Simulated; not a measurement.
**ZnPd(001) (P4/mmm bulk, 7 atomic planes (those closer than 0.6 Å count as one), 10 Å, Pd-terminated, slab composition Pd4Zn3): images, spectra and barriers**

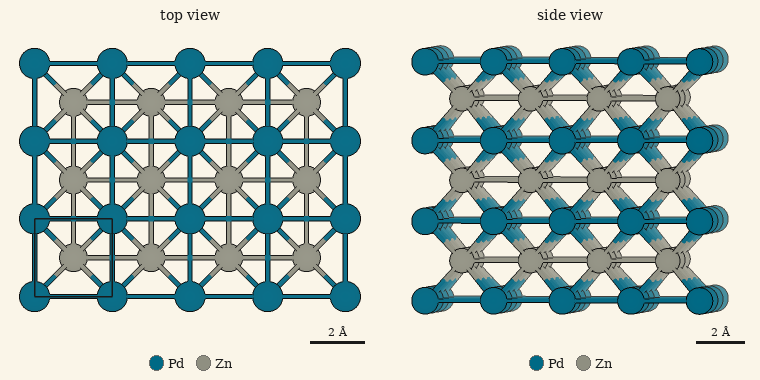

The relaxed structure from above and from the side.

Computed with DFT PBE, scalar-relativistic, plane waves, PAW. Cutoff 420 eV, 17 × 17 k-points, Gaussian smearing 0.1 eV, dipole correction. The slab is a cut without reconstruction beyond its cell, at the source's lattice constants, with its lower half held fixed and the rest relaxed. No spin polarisation. The run couldn't confirm all of its levels under its output density. The run warns that the functional's potential is rough in the thin density of the vacuum, where the tip is; weak contrasts and barriers may feel it.

Tersoff–Hamann simulation (s-wave tip); biases are sample biases. Bias windows are sharp sums over the levels of the k mesh.

Input

```yaml
crystal:
  lattice:
    - [2.8991378, 0.0, 0.0]
    - [0.0, 2.8991378, 0.0]
    - [0.0, 0.0, 30.0379998966]
  atoms:
    - { symbol: Pd, position: [0.0, 0.0, 0.3329116464] }
    - { symbol: Zn, position: [0.5, 0.5, 0.3886077643] }
    - { symbol: Pd, position: [0.0, 0.0, 0.4443038821] }
    - { symbol: Zn, position: [0.5, 0.5, 0.5012600682] }
    - { symbol: Pd, position: [0.0, 0.0, 0.5576563931] }
    - { symbol: Zn, position: [0.5, 0.5, 0.6157231952] }
    - { symbol: Pd, position: [0.0, 0.0, 0.6683044332] }
basis:
  ecutwfc: 420.0
  fft_grid_basis: typed
kpoints:
  mp_grid: { grid: [17, 17, 1] }
hamiltonian:
  xc: pbe
  pseudopotentials: { kind: paw }
scf:
  occupations: { method: gaussian, width: 0.1 }
output:
  forces: true
  eigenvalues: true
  band_densities:
    - { e_range: [-2.0, -1.0] }
    - { e_range: [-1.0, -0.5] }
    - { e_range: [-0.5, -0.25] }
    - { e_range: [-0.25, 0.0] }
    - { e_range: [0.0, 0.25] }
    - { e_range: [0.25, 0.5] }
    - { e_range: [0.5, 1.0] }
    - { e_range: [1.0, 1.5] }
  band_residual_tolerance: 1.0e-05
  write_potential: true
  elf: true
  write_density: true
  volumetric_format: npy
efield:
  axis: 3
  dipole_correction: true
  ramp_width: 0.04
checkpoint:
  read: start.run
  write: ck
  compress: false
  write_wavefunctions: false
  write_every: 100000
```

Command:

```sh
dft run input.yaml --threads 1 --pin off --max-ram 2211MiB --backend cpu --events-out ev --progress --plain --runs-dir out
```

Cost without the relaxation before it: 2.8 min on 1 thread of Arm Neoverse V1 (shared host), peak memory 0.74 GiB.

### 1. One image

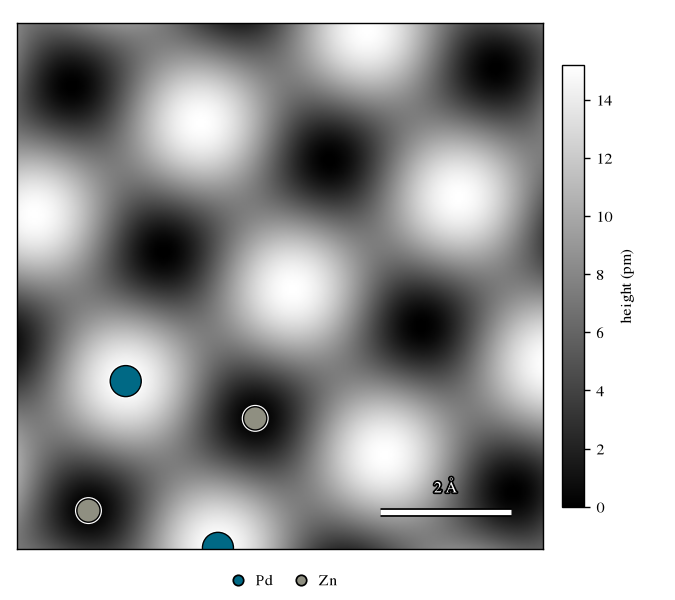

Constant-current image at a set point of 5.3 × 10⁻⁴ e/Å³ of this surface, sample bias −2.00 V. The atoms seen from above are drawn over one corner (deeper ones smaller).

Q: Which atoms or sites appear bright, which dark, and how strong is the contrast?

A: The brightest spots lie over the top Pd atoms; the darkest points are over the sites above the Zn atoms 1.6 Å below the top plane. The corrugation is 15 pm at a mean tip height of 3.0 Å.

### 2. Approach curves

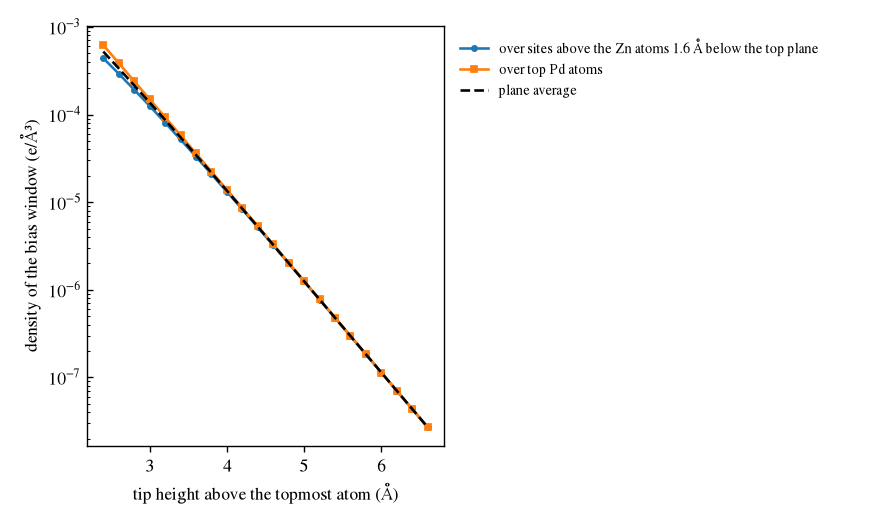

Approach curves over this surface at a sample bias of +0.50 V.

Q: How fast does the current decay, and what apparent barrier height does that imply?

A: Near 4 Å the plane average falls as exp(−2.36 z/Å), a factor of 11 per ångström, which gives an apparent barrier of 5.3 eV (0.952 eV Å² times the slope squared). The vacuum level lies 4.87 eV above zero bias. The upper edge of the window lies 4.37 eV under it. The apparent barrier is above 4.37 eV. At 4 Å the 0.25 eV of states nearest the upper edge carry 34 % of the density. The value exceeds even the 4.87 eV between the vacuum level and the deepest states of the window, so their depth alone doesn't explain it. States away from the zone centre decay faster, since their momentum along the surface adds to the barrier, and that may account for the rest.

### 3. Barrier map

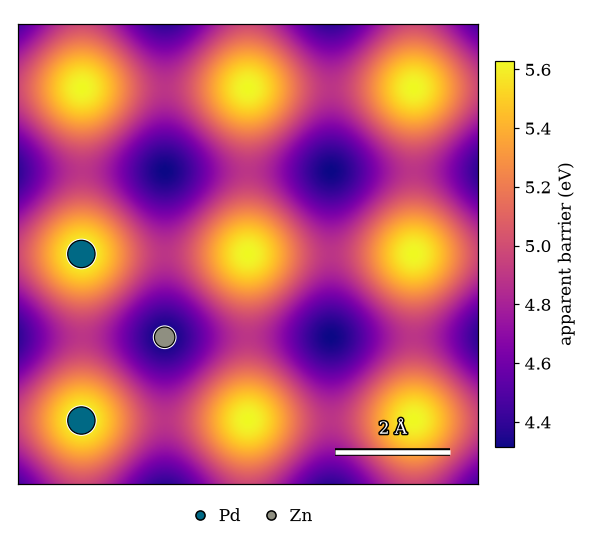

Map of the apparent barrier height, 0.952 eV Å² × (d ln I/dz)², 3.0 Å above this surface at −0.50 V; lighter colours are higher.

Q: Where is the apparent barrier highest and lowest, and over what range?

A: It is highest, 5.6 eV, over the top Pd atoms, and lowest, 4.3 eV, over the sites above the Zn atoms 1.6 Å below the top plane. The vacuum level lies 4.87 eV above zero bias.
